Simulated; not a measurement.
## Ge (Fd-3m, 2 atoms in the cell): optical mode 2, doublet against strain, fitted and tested on a withheld row

System: Ge (Fd-3m, 2 atoms in the cell), 2 Ge in the cell. From the study “Ge (Fd-3m, 2 atoms in the cell): modes against biaxial strain in the (001) plane”.

Method: DFT LDA, scalar-relativistic, plane waves, PAW; PAW set soft_1. Settings shared by all rows: cutoff 420 eV, Gaussian occupations. At strain (%) -4, 2, 3 and 4 the gap on the mesh is under 0.05 eV, where mesh and smearing no longer suit, so these members are left out. These are harmonic frequencies at zero temperature: anharmonic shifts, linewidths and thermal expansion are left out. The PAW files were made for PBE; the program adapts parts of them to the functional of the run, but their partial waves stay those of PBE, an approximation that was not tested in this session. Only the zone centre was solved, so an instability at another wavevector cannot show here. The k mesh is shifted off Γ, so the gap on the mesh misses a band edge that lies there.

Optical modes are counted from below at rest and tracked from member to member by their patterns, and modes that stay within 0.3 cm⁻¹ of each other stand once; labels, where given, are those at rest; members with a gap under 0.05 eV are left out; the edges not held and the atoms are relaxed in each cell; all runs use 12×12×12 k points and Gaussian smearing of 0.015 eV.

Computed values, one withheld:

```tsv
strain (%)	optical mode 2, doublet (cm⁻¹)
-3	303.81
-2	300.75
-1	?
0	293.87
1	290.06
```

Choose a law, fit it, and give the withheld optical mode 2, doublet (strain = -1 %).

**Law.** A mode that keeps its pattern shifts smoothly with strain, linearly at first; a parabola holds the slope and its change. In symbols, ω = c0 + c1 x + c2 x², x in %, with optical mode 2, doublet in cm⁻¹.

**Fit.** Least squares on 4 rows gives c0 = 293.872, c1 = -3.688 and c2 = -0.125.

```tsv
strain (%)	computed	fit	computed − fit
-3	303.81	303.811	-0.001
-2	300.75	300.748	0.002
0	293.87	293.872	-0.002
1	290.06	290.059	0.001
```

At zero strain the mode shifts by -3.69 cm⁻¹, or -1.25 %, for each percent of strain.

**Prediction.** At strain = -1 % the law predicts 297.435 cm⁻¹. The computed value is 297.44 cm⁻¹, within one unit of its last digit of the prediction. The row lies between fitted rows, so this is an interpolation.

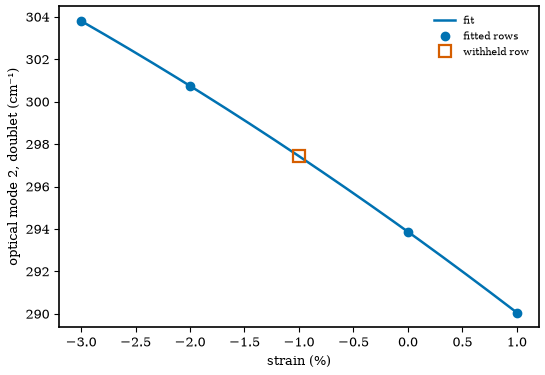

The rows, the fitted law and the withheld row.

Measured cost of this study's runs, whether or not they are used above (LDA, Ge, 2 atoms, cutoff 420 eV), all on 4 threads of Arm Neoverse V2, shared host:

| run | k-mesh | runs | wall time |
| --- | --- | --- | --- |
| cell relaxation | 14×14×14 | 1 | 3.9 s |
| cell relaxation | 12×12×12 | 5 | 5.3 to 17 s each |
| DFPT phonons | 12×12×12 | 5 | 15 to 43 s each |

[Logs are printed without paths, hosts, clocks, repeated set-up lines and the standing remarks that a program may print on its own settings, such as how far it seeks lower states.]

[Hosts, paths, dates, database ids (printed as entryN), source tags and the programs' standing remarks are cut or masked in the printed files.]
